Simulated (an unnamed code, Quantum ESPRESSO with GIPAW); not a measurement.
**HBr: NMR parameters from first principles**

Aim: the magnetic shielding tensor of every site in HBr and the field gradients at its nuclei.

Program: Quantum ESPRESSO with GIPAW 8.0dev (patched build). Level of theory: DFT, PBEsol, plane-wave PAW (pslibrary 1.0.0 recipes), scalar-relativistic, GIPAW; a patched development version of the program. Results are calculated unless marked as measured.

## (1) The starting structure

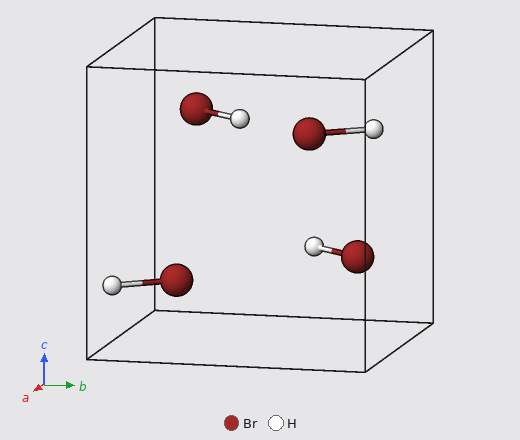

The starting structure, seen slightly off an axis (bromine red, hydrogen white).

The cell is a computed entry of the Materials Project; it need not be the form that is stable at ambient conditions.

This structure had its atoms relaxed beforehand (DFT, PBEsol, plane-wave PAW, default files (PAW set soft_2), scalar-relativistic, the unnamed code), starting from the database entry, since shieldings follow bond lengths closely.

## (2) Self-consistent run

GIPAW is a response on top of the ground state, so the wavefunctions come first. Their errors pass straight into the induced current, hence the tight threshold. No empty states are asked for: the response is solved without them. The mesh has a spacing of 0.36 Å⁻¹ at most. The PAW files were made with ld1.x from the pslibrary 1.0.0 recipes, with GIPAW reconstruction switched on.

File scf.in:

```
&control
  calculation = 'scf'
  prefix = 'x'
  outdir = './tmp/'
  pseudo_dir = './'
/
&system
  ibrav = 0
  nat = 8
  ntyp = 2
  ecutwfc = 65
  ecutrho = 390
  nbnd = 36
/
&electrons
  conv_thr = 1.0d-10
  mixing_beta = 0.7
  electron_maxstep = 100
/
ATOMIC_SPECIES
  Br 79.904 Br.pbesol-dn-kjpaw_psl.1.0.0-gipaw.UPF
  H 1.008 H.pbesol-kjpaw_psl.1.0.0-gipaw.UPF
CELL_PARAMETERS angstrom
  5.84756900 0.00000000 0.00000000
  0.00000000 6.03270200 0.00000000
  0.00000000 0.00000000 6.25417200
ATOMIC_POSITIONS crystal
  Br 0.80655678 0.27546670 0.25073014
  Br 0.19344322 0.77546670 0.24926986
  Br 0.30655678 0.22453330 0.74926986
  Br 0.69344322 0.72453330 0.75073014
  H 0.53951949 0.91803047 0.75001312
  H 0.03951949 0.58196953 0.24998688
  H 0.96048051 0.08196953 0.25001312
  H 0.46048051 0.41803047 0.74998688
K_POINTS automatic
  3 3 3 1 1 1
```

Started as:

```
> mpirun -np 4 pw.x -nk 4 -in scf.in > scf.out
```

Output:

```text
[...]
as large as its charge; the limit is 4.5
     Functions over the limit replaced by smooth ones with the moment of the charge, as mend_augmentation asks: 1
     This moves results (see INPUT_PW). Waves and levels in the save fit builds from 8.0dev_s219 on
     using ibrav=0 with symmetry is DISCOURAGED, use correct ibrav instead

     bravais-lattice index     =            0
     lattice parameter (alat)  =      11.0503  a.u.
     unit-cell volume          =    1488.8593 (a.u.)^3
     number of atoms/cell      =            8
     number of atomic types    =            2
     number of electrons       =        72.00
     number of Kohn-Sham states=           36
     kinetic-energy cutoff     =      65.0000  Ry
     charge density cutoff     =     390.0000  Ry
     scf convergence threshold =      1.0E-10
     mixing beta               =       0.7000
     number of iterations used =            8  plain     mixing
     Exchange-correlation= SLA-PW-PSX-PSC
                           (   1   4  10   8   0   0   0)
[...]
Br               17.00    79.90400     Br( 1.00)
     H                 1.00     1.00800     H ( 1.00)

      4 Sym. Ops. (no inversion) found ( 3 have fractional translation)
[...]
number of k points=     8
[...]
Dense  grid:   193605 G-vectors     FFT dimensions: (  72,  72,  80)

     Smooth grid:   105371 G-vectors     FFT dimensions: (  60,  60,  64)

     Initial potential from superposition of free atoms

     starting charge      71.9999, renormalised to      72.0000
     Starting wfcs are   40 randomized atomic wfcs

     Self-consistent Calculation

     iteration #  1     ecut=    65.00 Ry     beta= 0.70
     Davidson diagonalization with overlap
     ethr =  1.00E-02,  avg # of iterations =  2.0

     Threshold (ethr) on eigenvalues was too large:
     Diagonalizing with lowered threshold

     Davidson diagonalization with overlap
     ethr =  9.96E-05,  avg # of iterations =  4.0

     total energy              =   -1794.68729122 Ry
     estimated scf accuracy    <       0.07940256 Ry

     iteration #  2     ecut=    65.00 Ry     beta= 0.70
     Davidson diagonalization with overlap
     ethr =  1.10E-04,  avg # of iterations =  2.0

     total energy              =   -1794.69494173 Ry
     estimated scf accuracy    <       0.00444924 Ry

     iteration #  3     ecut=    65.00 Ry     beta= 0.70
[...]
total energy              =   -1794.69559948 Ry
     estimated scf accuracy    <       0.00031333 Ry

[...]
total energy              =   -1794.69566538 Ry
[...]
iteration #  8     ecut=    65.00 Ry     beta= 0.70
     Davidson diagonalization with overlap
     ethr =  5.31E-12,  avg # of iterations =  4.0

     total energy              =   -1794.69566538 Ry
     estimated scf accuracy    <          9.2E-10 Ry

     iteration #  9     ecut=    65.00 Ry     beta= 0.70
     Davidson diagonalization with overlap
     ethr =  1.27E-12,  avg # of iterations =  3.0

     End of self-consistent calculation
     [one-electron energies left out]

!    total energy              =   -1794.69566538 Ry
     total all-electron energy =    -20842.766502 Ry
     estimated scf accuracy    <          4.2E-11 Ry

     The total energy is the sum of the following terms:
     one-electron contribution =   -1236.17463271 Ry
     hartree contribution      =     586.37279079 Ry
     xc contribution           =    -123.04175814 Ry
     ewald contribution        =    -459.43075569 Ry
     one-center paw contrib.   =    -562.42130963 Ry

     convergence has been achieved in   9 iterations
[...]
JOB DONE.
```

It converged in 9 cycles to an estimated accuracy of 4e-11 Ry, on 8 irreducible k-points.

## (3) Magnetic response

The job finds the current that a weak uniform field induces (applied as a long wave, q_gipaw) and the field that this current makes at each nucleus. On atoms with p or d valence electrons much of the paramagnetic part arises close to the nucleus, where the PAW partial waves rebuild the true states. pawproj makes the reconstruction use the PAW data sets' own projectors.

File nmr.in:

```
&inputgipaw
  job = 'nmr'
  prefix = 'x'
  tmp_dir = './tmp/'
  restart_mode = 'from_scratch'
  verbosity = 'low'
  q_gipaw = 0.01
  spline_ps = .true.
  conv_threshold = 1.0d-14
  use_nmr_macroscopic_shape = .false.
  pawproj(1) = .true.
  pawproj(2) = .true.
/
```

Started as:

```
> mpirun -np 4 gipaw.x -in nmr.in > nmr.out
```

Output:

```text
[banner, memory and clock lines left out]
[a note of our patched build left out]

     Parallelizing q-star over 1 images

     IMPORTANT: XC functional enforced from input :
     Exchange-correlation= PBESOL
                           (   1   4  10   8   0   0   0)
     Any further DFT definition will be discarded
     Please, verify this is what you really want

     In Br.pbesol-dn-kjpaw_psl.1.0.0-gipaw.UPF the largest augmentation function (projectors 1 and 2, L = 0) is 11.3 times
     as large as its charge; the limit is 4.5
     Functions over the limit replaced by smooth ones with the moment of the charge, as in the saved run: 1

[...]
projs nearly linearly dependent: l=0  n1,n2= 1, 2  s=  0.99970544
[...]
alpha_pv=    118.3676 eV

     spline_ps is .false., expect some extrapolation errors

     q-space interpolation up to    78.00 Rydberg

     GIPAW job: nmr
     NMR macroscopic correction: no
[...]
Computing the magnetic susceptibility     isolve=0    ethr=  0.1000E-13
     Starting from scratch
     k-point #    1 of     8      pool #  1
[...]
End of magnetic susceptibility calculation

     f-sum rule (1st term):
           -41.5737          0.0000          0.0000
             0.0000        -41.6033          0.0000
             0.0000          0.0000        -41.5221

     f-sum rule (2nd term):
            -0.1664          0.0000          0.0000
             0.0000         -0.1357          0.0000
             0.0000          0.0000         -0.2165

     f-sum rule (should be   -41.7392):
           -41.7401          0.0000          0.0000
             0.0000        -41.7390          0.0000
             0.0000          0.0000        -41.7386

[... susceptibilities left out ...]
     Contributions to the NMR chemical shifts: -------------------------------

     Macroscopic shape contribution in ppm:                    0.00
             0.0000          0.0000          0.0000
             0.0000          0.0000          0.0000
             0.0000          0.0000          0.0000

     Core contribution in ppm:

     Atom  1  Br  pos: (  0.806557  0.284188  0.268164)  core sigma:        2720.15
     Atom  2  Br  pos: (  0.193443  0.800018  0.266603)  core sigma:        2720.15
     Atom  3  Br  pos: (  0.306557  0.231642  0.801369)  core sigma:        2720.15
     Atom  4  Br  pos: (  0.693443  0.747472  0.802931)  core sigma:        2720.15
     Atom  5  H   pos: (  0.539519  0.947095  0.802164)  core sigma:           0.00
     Atom  6  H   pos: (  0.039519  0.600395  0.267369)  core sigma:           0.00
     Atom  7  H   pos: (  0.960481  0.084565  0.267397)  core sigma:           0.00
     Atom  8  H   pos: (  0.460481  0.431265  0.802136)  core sigma:           0.00

     Bare contribution in ppm:

     Atom  1  Br  pos: (  0.806557  0.284188  0.268164)  bare sigma:          93.03
[...]
Atom  2  Br  pos: (  0.193443  0.800018  0.266603)  bare sigma:          93.03
[...]
Atom  3  Br  pos: (  0.306557  0.231642  0.801369)  bare sigma:          93.03
[...]
Atom  4  Br  pos: (  0.693443  0.747472  0.802931)  bare sigma:          93.03
[...]
Atom  5  H   pos: (  0.539519  0.947095  0.802164)  bare sigma:          15.86
[...]
Atom  6  H   pos: (  0.039519  0.600395  0.267369)  bare sigma:          15.86
[...]
Atom  7  H   pos: (  0.960481  0.084565  0.267397)  bare sigma:          15.86
[...]
Atom  8  H   pos: (  0.460481  0.431265  0.802136)  bare sigma:          15.86
[...]
Diamagnetic contribution in ppm:

     Atom  1  Br  pos: (  0.806557  0.284188  0.268164)  dia sigma:         340.70
[...]
Atom  2  Br  pos: (  0.193443  0.800018  0.266603)  dia sigma:         340.70
[...]
Atom  3  Br  pos: (  0.306557  0.231642  0.801369)  dia sigma:         340.70
[...]
Atom  4  Br  pos: (  0.693443  0.747472  0.802931)  dia sigma:         340.70
[...]
Atom  5  H   pos: (  0.539519  0.947095  0.802164)  dia sigma:           0.81
[...]
Atom  6  H   pos: (  0.039519  0.600395  0.267369)  dia sigma:           0.81
[...]
Atom  7  H   pos: (  0.960481  0.084565  0.267397)  dia sigma:           0.81
[...]
Atom  8  H   pos: (  0.460481  0.431265  0.802136)  dia sigma:           0.81
[...]
Paramagnetic contribution in ppm:

     Atom  1  Br  pos: (  0.806557  0.284188  0.268164)  para sigma:        -380.40
[...]
Atom  2  Br  pos: (  0.193443  0.800018  0.266603)  para sigma:        -380.40
[...]
Atom  3  Br  pos: (  0.306557  0.231642  0.801369)  para sigma:        -380.40
[...]
Atom  4  Br  pos: (  0.693443  0.747472  0.802931)  para sigma:        -380.40
[...]
Atom  5  H   pos: (  0.539519  0.947095  0.802164)  para sigma:           0.00
[...]
Atom  6  H   pos: (  0.039519  0.600395  0.267369)  para sigma:           0.00
[...]
Atom  7  H   pos: (  0.960481  0.084565  0.267397)  para sigma:           0.00
[...]
Atom  8  H   pos: (  0.460481  0.431265  0.802136)  para sigma:           0.00
[...]
Paramagnetic US occ-occ contribution in ppm:

     Atom  1  Br  pos: (  0.806557  0.284188  0.268164)  para_oo sigma:          -1.43
[...]
Atom  2  Br  pos: (  0.193443  0.800018  0.266603)  para_oo sigma:          -1.43
[...]
Atom  3  Br  pos: (  0.306557  0.231642  0.801369)  para_oo sigma:          -1.43
[...]
Atom  4  Br  pos: (  0.693443  0.747472  0.802931)  para_oo sigma:          -1.43
[...]
Atom  5  H   pos: (  0.539519  0.947095  0.802164)  para_oo sigma:           0.00
[...]
Atom  6  H   pos: (  0.039519  0.600395  0.267369)  para_oo sigma:           0.00
[...]
Atom  7  H   pos: (  0.960481  0.084565  0.267397)  para_oo sigma:           0.00
[...]
Atom  8  H   pos: (  0.460481  0.431265  0.802136)  para_oo sigma:           0.00
[...]
Paramagnetic US L_R Q_R contribution in ppm:

     Atom  1  Br  pos: (  0.806557  0.284188  0.268164)  para_lq sigma:        -522.60
[...]
Atom  2  Br  pos: (  0.193443  0.800018  0.266603)  para_lq sigma:        -522.60
[...]
Atom  3  Br  pos: (  0.306557  0.231642  0.801369)  para_lq sigma:        -522.60
[...]
Atom  4  Br  pos: (  0.693443  0.747472  0.802931)  para_lq sigma:        -522.60
[...]
Atom  5  H   pos: (  0.539519  0.947095  0.802164)  para_lq sigma:           0.00
[...]
Atom  6  H   pos: (  0.039519  0.600395  0.267369)  para_lq sigma:           0.00
[...]
Atom  7  H   pos: (  0.960481  0.084565  0.267397)  para_lq sigma:           0.00
[...]
Atom  8  H   pos: (  0.460481  0.431265  0.802136)  para_lq sigma:           0.00
[...]
Total NMR chemical shifts in ppm: ---------------------------------------
     (adopting the Simpson convention for anisotropy and asymmetry)-----------

     Atom  1  Br  pos: (  0.806557  0.284188  0.268164)  Total sigma:        2249.43
          2246.0973       -297.7477         -1.1363
          -298.6973       2519.7556          1.5810
            -1.2052          1.7047       1982.4500

     Br      1    anisotropy:    692.42    eta:    0.1568
[...]
Atom  2  Br  pos: (  0.193443  0.800018  0.266603)  Total sigma:        2249.43
[... its tensor is left out ...]
     Atom  3  Br  pos: (  0.306557  0.231642  0.801369)  Total sigma:        2249.43
[... its tensor is left out ...]
     Atom  4  Br  pos: (  0.693443  0.747472  0.802931)  Total sigma:        2249.43
[... its tensor is left out ...]
     Atom  5  H   pos: (  0.539519  0.947095  0.802164)  Total sigma:          16.67
            16.2153        -14.2177          0.0365
           -13.4665         26.4507         -0.0683
             0.0398         -0.0705          7.3319

     H       5    anisotropy:     29.14    eta:    0.0390
[...]
Atom  6  H   pos: (  0.039519  0.600395  0.267369)  Total sigma:          16.67
[... its tensor is left out ...]
     Atom  7  H   pos: (  0.960481  0.084565  0.267397)  Total sigma:          16.67
[... its tensor is left out ...]
     Atom  8  H   pos: (  0.460481  0.431265  0.802136)  Total sigma:          16.67
[... its tensor is left out ...]
```

The f-sum rule is met to 9.0e-4 of 41.7 (0.002 %). Converged shieldings require that this miss be small, but a small miss does not prove them. This build smooths some augmentation functions of the files as it reads them, which, it says, moves results; by how much was not measured here.

From the symmetric part of each tensor, with principal values σ11 ≤ σ22 ≤ σ33: σ_iso is their mean, the span is σ33 − σ11 and the skew 3(σ_iso − σ22)/span. (gipaw.x prints an anisotropy in another convention.)

```csv
site,atom no.,atoms in cell,σ_iso (ppm),span (ppm),skew
Br,1,4,2249,729,0.80
H,5,4,16.67,29.52,0.95
```

The macroscopic shape term is switched off. For a spherical sample the valence susceptibility of this run would add about 7 ppm to every site, a rough estimate, since the susceptibility converges slowly and lacks part of the PAW terms. Differences within the crystal don't depend on it, but shieldings of different compounds can't be compared to better than a few ppm without it.

In this run the largest span among the lighter atoms is that of H (site symmetry 1), with principal values 6.58, 7.33 and 36.09 ppm. On Br the most shielded direction lies 5° off its short bond to H: a field along the bond can't mix the bonding orbital with those across it, so the paramagnetic term is smallest there. On H the most shielded direction lies along its short bond to Br.

## (4) Electric field gradients

2H and 81Br have a quadrupole moment, which couples to the field gradient and broadens the lines. The gradient is a property of the ground-state density and needs no response; it is taken from a second code that counts the whole PAW charge. C_Q = eQV_zz/h, with Q = 0.00285783 barn for 2H, 0.2579 barn for 81Br.

This step: DFT, PBEsol, plane-wave PAW, default files (PAW set soft_2), scalar-relativistic, field gradients (unnamed code), on the same atoms.

File input.yaml:

```yaml
crystal:
  lattice:
    - [5.847569, 0.0, 0.0]
    - [0.0, 6.032702, 0.0]
    - [0.0, 0.0, 6.254172]
  atoms:
    - { symbol: Br, position: [0.8065567782, 0.2754666993, 0.2507301431] }
    - { symbol: Br, position: [0.1934432218, 0.7754666993, 0.2492698569] }
    - { symbol: Br, position: [0.3065567782, 0.2245333007, 0.7492698569] }
    - { symbol: Br, position: [0.6934432218, 0.7245333007, 0.7507301431] }
    - { symbol: H, position: [0.5395194862, 0.9180304746, 0.7500131218] }
    - { symbol: H, position: [0.0395194862, 0.5819695254, 0.2499868782] }
    - { symbol: H, position: [0.9604805138, 0.0819695254, 0.2500131218] }
    - { symbol: H, position: [0.4604805138, 0.4180304746, 0.7499868782] }
kpoints:
  mp_grid: { grid: [3, 3, 3] }
scf:
  occupations: { method: fixed }
hamiltonian:
  xc: pbesol
output:
  forces: false
  stress: false
  efg: { quadrupole_moments_barn: { Br: 0.2579, H: 0.00285783 } }
```

Started as:

```
> dft run input.yaml --threads 4 --pin off --max-ram 8192MiB --backend cpu --events-out ev --progress --plain --runs-dir out
```

Output:

```text
[... set-up, SCF cycles and energies left out ...]
--- PAW observables at the nuclei: V_zz in 10²¹ V/m², potentials from the cell's mean, atoms counted from 1 ---
  atom   1  Br V_zz =   +57.518634   η = 0.2306   by run symmetry: allowed   C_q = +358.6859 MHz
  atom   2  Br V_zz =   +57.518634   η = 0.2306   by run symmetry: allowed   C_q = +358.6859 MHz
  atom   3  Br V_zz =   +57.518634   η = 0.2306   by run symmetry: allowed   C_q = +358.6859 MHz
  atom   4  Br V_zz =   +57.518634   η = 0.2306   by run symmetry: allowed   C_q = +358.6859 MHz
  atom   5  H  V_zz =    +1.453584   η = 0.0324   by run symmetry: allowed   C_q = +0.1004 MHz
  atom   6  H  V_zz =    +1.453584   η = 0.0324   by run symmetry: allowed   C_q = +0.1004 MHz
  atom   7  H  V_zz =    +1.453584   η = 0.0324   by run symmetry: allowed   C_q = +0.1004 MHz
  atom   8  H  V_zz =    +1.453584   η = 0.0324   by run symmetry: allowed   C_q = +0.1004 MHz
[the lines on potentials at the nuclei are left out]
```

Wall time 0.72 s (4 threads); peak memory 0.47 GiB.

gipaw.x (job efg) gives them too; on PAW files it lacks the augmentation charge of neighbouring atoms. V_zz in 10²¹ V/m²:

```csv
site,unnamed code,gipaw.x,"η_Q, first","η_Q, second"
Br,57.519,56.682,0.23,0.23
H,1.454,9.534,0.03,0.01
```

Among gradients over 0.05 the ratio is farthest from one on H, by 556 %; the first column is used below.

The coupling of 81Br on Br (spin 3/2, C_Q 358.69 MHz) is strong: ν_Q = 3C_Q/[2I(2I−1)] reaches 165 % of the Zeeman splitting at 9.4 T. Second-order theory fails there; such lines are recorded static at high field, or by NQR.

## (5) NMR parameters by site

Covalently bonded atoms count as neighbours within 1.18 times the sum of their radii. Otherwise a cation's neighbours lie within 1.2 times its shortest bond (1.3 for large cations, each anion's radius taken off where they differ), and an anion's are the cations that count it.

```csv
site,atom no.,atoms in cell,surroundings,bonds (Å),σ_iso (ppm),C_Q (MHz),η_Q
Br,1,4,bound to H,1.474,2249,358.7,0.23
H,5,4,bound to Br,1.474,16.67,0.100,0.03
```

## (6) What came out

```yaml
1h_shielding_without_shape_term: 16.67 ppm
2h_size_of_c_q: 0.100 MHz
81br_shielding_without_shape_term: 2249 ppm
81br_size_of_c_q: 358.69 MHz
```

**Reading.** 1H has one site (bound to Br), with isotropic shielding 16.67 ppm (shape term left out). A shift needs a reference, δ = σ_ref − σ, fixed on measured compounds; for 1H of this kind at this level too few were at hand, or they scattered too widely about a line, so none is given. No sound run at another cutoff or mesh is at hand, so convergence rests on the f-sum rule and on experience with these files. Hydrogen's values are less sure: spans of ¹H carry errors of some ppm on PAW files, the bulk susceptibility matters on its narrow scale, and it is treated as a fixed classical nucleus at 0 K. This build of gipaw.x prints that it is not audited and that its numbers are no references by themselves. It also reports spline_ps as false although the input sets it; why was not traced.

[Banner, clock, file and message-heading lines were taken out of the pw.x and gipaw.x logs.]

[Logs are printed without paths, hosts, clocks, repeated set-up lines and the standing remarks that a program may print on its own settings, such as how far it seeks lower states.]

[Hosts, paths, dates, database ids (printed as entryN), source tags and the programs' standing remarks are cut or masked in the printed files.]

[Where no reference line passes its bar on scatter, no shift is given, so a measured shift of this compound may stand uncompared.]
